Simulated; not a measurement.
# From LDA to G0W0: CaTiO3 (I4/mcm)

Aim: the quasiparticle gap of CaTiO3 (I4/mcm), starting from LDA.

Calculated with an electronic-structure code; LDA, then G0W0 on it, plane waves, PAW.

## (1) Set-up

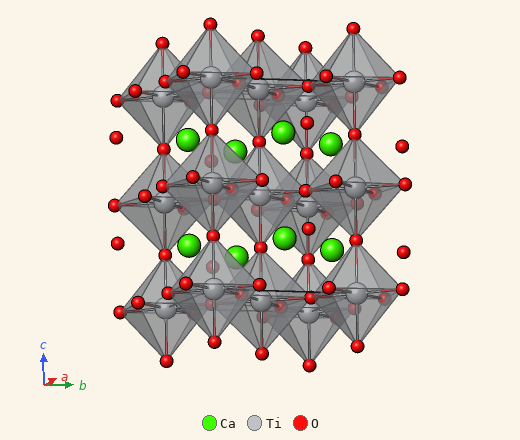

The starting structure, seen slightly off an axis (calcium green, titanium light grey, oxygen red). This picture shows the conventional cell, with its axes. Some periodic images of atoms are drawn too.

Coordinates:

```cif
data_structure
_symmetry_space_group_name_H-M 'P 1'
_symmetry_Int_Tables_number 1
_cell_length_a 5.5008
_cell_length_b 5.5008
_cell_length_c 5.5008
_cell_angle_alpha 120.029
_cell_angle_beta 120.029
_cell_angle_gamma 89.949
_cell_volume 117.65
loop_
_atom_site_label
_atom_site_type_symbol
_atom_site_fract_x
_atom_site_fract_y
_atom_site_fract_z
_atom_site_occupancy
Ca1 Ca 0.75000 0.25000 0.50000 1
Ca2 Ca 0.25000 0.75000 0.50000 1
Ti3 Ti 0.00000 0.00000 0.00000 1
Ti4 Ti 0.50000 0.50000 0.00000 1
O5 O 0.25000 0.25000 0.00000 1
O6 O 0.75000 0.75000 0.00000 1
O7 O 0.72840 0.22840 0.95680 1
O8 O 0.22840 0.27160 0.50000 1
O9 O 0.27160 0.77160 0.04320 1
O10 O 0.77160 0.72840 0.50000 1
```

The cell and positions come from the Crystallography Open Database and are kept as given unless a step says otherwise.

The logs state that the PAW files were generated under PBE.

## (2) Bands along the symmetry lines

Levels along a band path and on the mesh show where this functional puts the band edges.

This step: DFT, LDA, plane waves, PAW; PAW set soft_1.

Contents of input.yaml:

```yaml
crystal:
  lattice:
    - [-2.7492, 2.7492, 3.8914]
    - [2.7492, -2.7492, 3.8914]
    - [2.7492, 2.7492, -3.8914]
  atoms:
    - { symbol: Ca, position: [0.75, 0.25, 0.5] }
    - { symbol: Ca, position: [0.25, 0.75, 0.5] }
    - { symbol: Ti, position: [0.0, 0.0, 0.0] }
    - { symbol: Ti, position: [0.5, 0.5, 0.0] }
    - { symbol: O, position: [0.25, 0.25, 0.0] }
    - { symbol: O, position: [0.75, 0.75, 0.0] }
    - { symbol: O, position: [0.7284, 0.2284, 0.9568] }
    - { symbol: O, position: [0.2284, 0.2716, 0.5] }
    - { symbol: O, position: [0.2716, 0.7716, 0.0432] }
    - { symbol: O, position: [0.7716, 0.7284, 0.5] }
kpoints:
  mp_grid: { grid: [6, 6, 6] }
  band_path:
    path:
      - [[0.0, 0.0, 0.0], [0.0, 0.0, 0.5], [0.25, 0.25, 0.25], [0.0, 0.5, 0.0], [0.0, 0.0, 0.0], [0.5, 0.5, -0.5], [0.37477884, 0.62522116, -0.37477884]]
      - [[-0.37477884, 0.37477884, 0.37477884], [0.0, 0.0, 0.0]]
      - [[0.0, 0.0, 0.5], [-0.24955767, 0.24955767, 0.5]]
      - [[0.5, 0.5, -0.24955767], [0.5, 0.5, -0.5]]
    npoints: 10
hamiltonian:
  xc: lda
  pseudopotentials: { kind: paw, paw: { folder: soft_1 }, xc_functional: pbe }
scf:
  occupations: { method: fermi_dirac, width: 0.02 }
  n_extra_bands: 7
output:
  eigenvalues: true
  write_density: true
  write_potential: true
  elf: true
  volumetric_format: npy
```

The run is started by

```
> dft run input.yaml --threads 4 --pin off --max-ram 138240MiB --backend cuda --events-out ev --progress --plain --runs-dir out --devices 1 --max-vram 26GiB
```

Numbers of over 12 decimals in the logs are rounded to 6 here.

The log of the run:

```text
scf.n_extra_bands = 7 over 40 filled bands (N_el = 80.0): the run solves 47 bands
GPUs: using 1 of 1 available (devices: 1).
Engine: dft, x86_64-unknown-linux-gnu
Pseudopotentials: kind: paw
Pseudopotential: Ca, paw, valence charge 10, recommended cutoff 420 eV (normal), soft_1/Ca.paw
Pseudopotential: Ti, paw, valence charge 12, recommended cutoff 420 eV (normal), soft_1/Ti.paw
Pseudopotential: O, paw, valence charge 6, recommended cutoff 420 eV (normal), soft_1/O.paw
Functional definition: SPW92
  exchange = slater_x
  correlation = pw_c
device memory: the entry about to start is reckoned to put 2.5 GiB on a device that reports 63.2 GiB free (of which the cap on the GPU budget leaves the run 26.0 GiB)
GPU FFT provider: cuFFT
GPU libraries: cuBLAS 13.8.2, cuFFT 12.4.0, cuSOLVER 12.3.4
Crystal: 10 atoms, lattice volume = 117.646 Å³
Basis set: ecut = 420 eV, 2277 PW (Γ)
Bands: 47, of which v1, the nominal top of the filled ones, is band 40 counted from 1 (39 counted from 0)
Symmetry: 16 space group operations
Space group: I4/mcm (ITA 140), of the structure as read, at distance tolerance 4.9e-5 Å
k-points: 30 of 216
Non-local potential: Ca, projectors of the file, l = 0: 3, l = 1: 2, l = 2: 2
Non-local potential: Ti, projectors of the file, l = 0: 3, l = 1: 2, l = 2: 3, l = 3: 1
Non-local potential: O, projectors of the file, l = 0: 2, l = 1: 2, l = 2: 1
PAW form: soft (Blöchl's): semilocal exchange-correlation on the pseudo side does not see the compensation charge
PAW frozen core: Ca, regenerated for the run's functional, and the local potential with it (the file was generated under x = pbe(κ = 0.804, μ = 0.219515), c = pbe(β = 0.066725))
PAW frozen core: Ti, regenerated for the run's functional, and the local potential with it (the file was generated under x = pbe(κ = 0.804, μ = 0.219515), c = pbe(β = 0.066725))
PAW frozen core: O, regenerated for the run's functional, and the local potential with it (the file was generated under x = pbe(κ = 0.804, μ = 0.219515), c = pbe(β = 0.066725))
PAW one-centre angular grid: Ca, 110 points (default); XC on 64 Gauss nodes
PAW one-centre angular grid: Ti, 590 points (default); XC on 64 Gauss nodes
PAW one-centre angular grid: O, 110 points (default); XC on 64 Gauss nodes
Initial density: superposition of atomic densities (chi_scale 0.1, normalization cell, long waves kept (reshape's long-wave potential 0.00 eV rms))
Initial wavefunctions: pseudopotential atomic-orbital guess
GPU buffer pool allocated for 64000 grid points (all kernels)
GPU transforms: local potential and band sums: pruned to the plane-wave sphere, on 40×40×40
Functional: x = slater, c = lda
SCF iter   1: F=—  HF=-11795.367319 eV  |F-HF|=—  |Δ(HF+E_count)|=         —  Δρ=5.80e-2  dr2=3.36e0  ethr=3.10e-3  ⟨swp⟩=14.4  Hψ=7282  notcnv=0
preconditioner: auto → Resta (q_TF=auto, 2.558 Å⁻¹)  ε∞=5.3  [insulator: Δε(μ)=1.818 eV  Ē_g=12.832 eV  σ=0.020 eV  W_gap=1.00  n_scr=26 (ndim 8)  ℏωp=26.5 eV  f_vac=0.000  D(μ)=0.00/eV (n_scr^D=0)  ε∞_Penn≈5.3]
SCF iter   2: F=—  HF=-11794.602031 eV  |F-HF|=—  |Δ(HF+E_count)|=   7.65e-1  Δρ=2.67e-2  dr2=8.21e-1  ethr=3.10e-3  ⟨swp⟩=3.7  Hψ=3137  notcnv=0  defer=30
SCF iter   3: F=—  HF=-11794.466628 eV  |F-HF|=—  |Δ(HF+E_count)|=   1.35e-1  Δρ=9.41e-3  dr2=7.38e-2  ethr=1.03e-3  ⟨swp⟩=3.8  Hψ=4566  notcnv=0  defer=30
SCF iter   4: F=—  HF=-11794.454166 eV  |F-HF|=—  |Δ(HF+E_count)|=   1.25e-2  Δρ=2.25e-3  dr2=4.43e-3  ethr=9.22e-5  ⟨swp⟩=3.2  Hψ=3105  notcnv=0  defer=30
SCF iter   5: F=—  HF=-11794.454685 eV  |F-HF|=—  |Δ(HF+E_count)|=   5.19e-4  Δρ=4.22e-4  dr2=1.90e-4  ethr=5.54e-6  ⟨swp⟩=2.9  Hψ=2359  notcnv=0  defer=30
SCF iter   6: F=—  HF=-11794.454514 eV  |F-HF|=—  |Δ(HF+E_count)|=   1.72e-4  Δρ=7.31e-5  dr2=5.34e-6  ethr=2.37e-7  ⟨swp⟩=2.0  Hψ=2153  notcnv=0  defer=30
SCF iter   7: F=—  HF=-11794.454606 eV  |F-HF|=—  |Δ(HF+E_count)|=   9.20e-5  Δρ=2.86e-5  dr2=6.68e-7  ethr=6.68e-9  ⟨swp⟩=2.0  Hψ=2324  notcnv=0  defer=30
SCF iter   8: F=-11794.454605 eV  HF=-11794.454605 eV  |F-HF|=4.76e-8  |Δ(HF+E_count)|=   8.21e-8  Δρ=8.82e-6  dr2=7.73e-8  ethr=1.25e-10  ⟨swp⟩=13.4  Hψ=5150  notcnv=0
SCF 1 converged in 8 iterations: F = -11794.454605 eV  dr2 = 7.73e-8
  greatest PAW one-centre occupation: 0.998 electrons in one spin orbital (limit 2), on the Ti atom at site 3 (counted from 0), in its partial waves of l = 0
device memory: the entry about to start is reckoned to put 6.4 GiB on a device that reports 63.2 GiB free (of which the cap on the GPU budget leaves the run 26.0 GiB)
NSCF: frozen V_eff on 94 k-points, pencils in batches of 32, up to order 208
SCF converged after 8 iterations
Free energy (F): -11794.454605 eV
Harris-Foulkes:  -11794.454605 eV  (|F-HF|=4.76e-8)
Internal energy: -11794.454605 eV  (E = F + TS)
E sigma→0 (E₀):  -11794.454605 eV
Fermi energy:    9.479740 eV
--- Per-component energies (eV) ---
  E_band       = -604.740412
  E_kinetic    = 2065.538624
  E_local      = -5075.965823  (includes V_loc(G=0)·N_el)
  E_nonlocal   = 633.333403
  E_hartree    = 1838.819373
  E_xc         = -907.897763
  E_vxc        = -1152.739573  (∫ρ·V_xc dr)
  E_paw        = -4537.157993  (= ΣΔE_a)
  E_vpaw       = -752.553209  (= ΣTr[D̂ρ^β])
  E_aug_tail   = 0.004602  (compensation charges beyond the density's cutoff)
  E_ewald      = -5812.928791
  E_core_change = 1.799762  (= ΣΔE_core)
  E_smearing   = -0.000000  (= −TS)
  E_closure    = 0.000000  (closes the sum)
  Σ components = -11794.454605   (vs F -11794.454605, Δ=0.00e0)
--- Band table (eV; the first three rows and the last of 30) ---
  k-point 0: bands = [... 36 lower, 8.1411, 8.4146, 8.5397, 8.5397, 10.4075, 10.4075, 10.4136, 12.6624, ... 3 higher]
  k-point 1: bands = [... 36 lower, 8.0041, 8.1870, 8.2234, 8.5392, 10.4401, 10.9677, 10.9889, 12.6414, ... 3 higher]
  k-point 2: bands = [... 36 lower, 7.4537, 7.8815, 7.8891, 8.5061, 10.5157, 11.8860, 11.9038, 12.3815, ... 3 higher]
  k-point 29: bands = [... 36 lower, 6.8428, 7.8859, 7.8859, 8.4249, 10.5868, 12.2462, 12.2462, 12.4384, ... 3 higher]
```

Elapsed: 5.5 s, on 1 × NVIDIA H100 80GB HBM3 (shared by 3 runs) with 4 threads of AMD EPYC 7R13 (Zen 3), shared host; peak memory 0.96 GiB; 5.1 s of CPU time.

Reading the cycles: dr2 is the Hartree energy of the density residual (eV), the measure of convergence; HF is the Harris–Foulkes estimate of the energy, which meets the free energy F at convergence.

This step gave:

* filled bands: 40
* gap: 1.864 eV
* valence top at: k = (0.000, 0.000, 0.100)
* conduction bottom at: Γ
* least direct gap: 1.868 eV

Over mesh and path the gap is 1.864 eV, from k = (0.000, 0.000, 0.100) to k = Γ. The least direct gap found is 1.868 eV, at k = Γ. On the 6×6×6 mesh alone the same run gives 1.868 eV, so that mesh misses an edge of LDA: 1.868 − 1.864 = +0.004 eV.

Electronic bands along the path, in eV, zero at the top of the highest nominally filled band:

```
     point  band 37  band 38  band 39  band 40  band 41  band 42  band 43  band 44
         Γ    -0.40    -0.13     0.00     0.00     1.86     1.86     1.87     4.12
         X    -1.69    -0.70    -0.69    -0.06     2.01     3.73     3.75     3.75
         P    -1.29    -1.29    -0.64    -0.64     3.00     3.00     3.75     3.75
         N    -0.85    -0.85    -0.58    -0.58     3.30     3.30     3.37     3.37
         Γ    -0.40    -0.13     0.00     0.00     1.86     1.86     1.87     4.12
         M    -1.70    -0.66    -0.66    -0.12     2.04     3.70     3.70     3.90
         S    -1.43    -1.20    -0.92    -0.31     2.59     3.49     3.55     3.84
jump to S0    -1.43    -1.20    -0.92    -0.31     2.59     3.49     3.55     3.84
         Γ    -0.40    -0.13     0.00     0.00     1.86     1.86     1.87     4.12
 jump to X    -1.69    -0.70    -0.69    -0.06     2.01     3.73     3.75     3.75
         R    -1.30    -1.27    -0.64    -0.63     2.96     3.00     3.72     3.82
 jump to G    -1.30    -1.27    -0.64    -0.63     2.96     3.00     3.72     3.82
         M    -1.70    -0.66    -0.66    -0.12     2.04     3.70     3.70     3.90
```

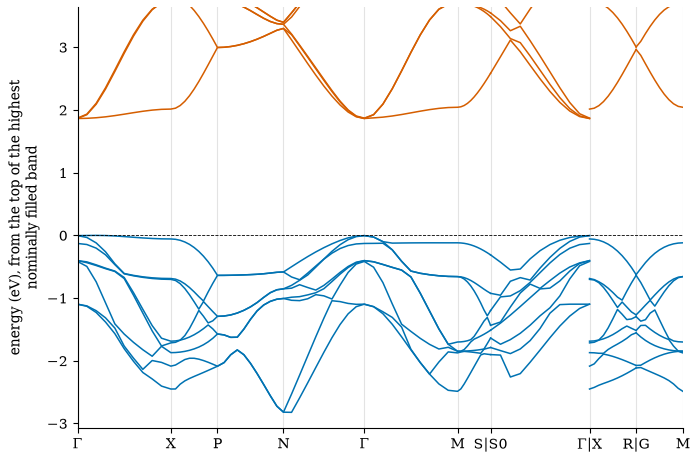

Electronic bands along the path; lines of filled and empty bands in two colours.

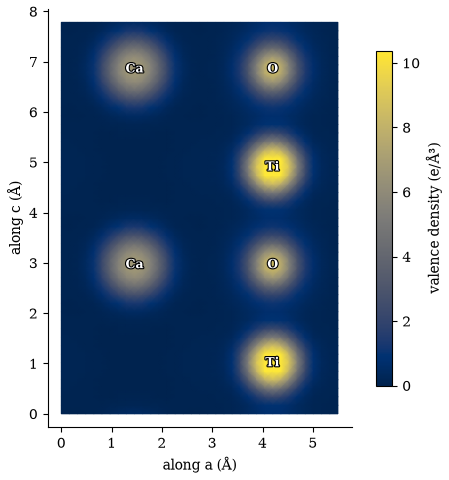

Valence density in the ac plane of the conventional cell at fractional y = 0.000, with atoms of Ca and Ti and O within 0.2 Å of it. It is the smooth field of the valence electrons, not physical close to the nuclei. The map starts off the cell's origin, so that atoms lie inside it.

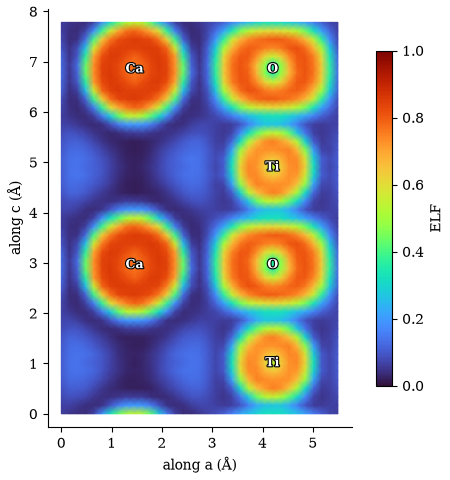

ELF in the ac plane of the conventional cell at fractional y = 0.000, with atoms of Ca and Ti and O within 0.2 Å of it. It is the smooth field of the valence electrons, not physical close to the nuclei. The map starts off the cell's origin, so that atoms lie inside it.

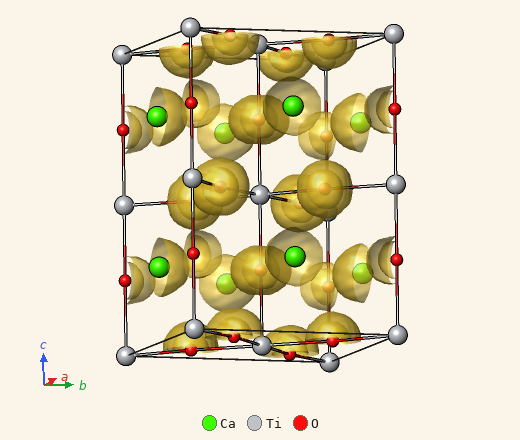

Surface of ELF = 0.78.

(Continued in part 2 of 2.)

[Paths, hosts, dates, memory and timing lines, banners, echoed tables and standing remarks are left out of the program output.]

[Logs are printed without paths, hosts, clocks, repeated set-up lines and the standing remarks that a program may print on its own settings, such as how far it seeks lower states.]

[Runs of the session that timed out or met a known fault of the program may be left out.]

[Cells called generated may have been cut or substituted from an entry of the Crystallography Open Database or the Materials Project.]

[Hosts, paths, dates, database ids (printed as entryN), source tags and the programs' standing remarks are cut or masked in the printed files.]

[Where an RPA ε∞ is given, it is that of the G0W0 mesh and is not shown converged in it. Names of k-points follow the symmetry that the program found, which can be lower than the space group named. Band edges on a path are those of the sampled points; other points can move an edge, and change direct to indirect where valleys lie close.]

[Hybrid gaps are those of their k-mesh and are not shown converged in it.]
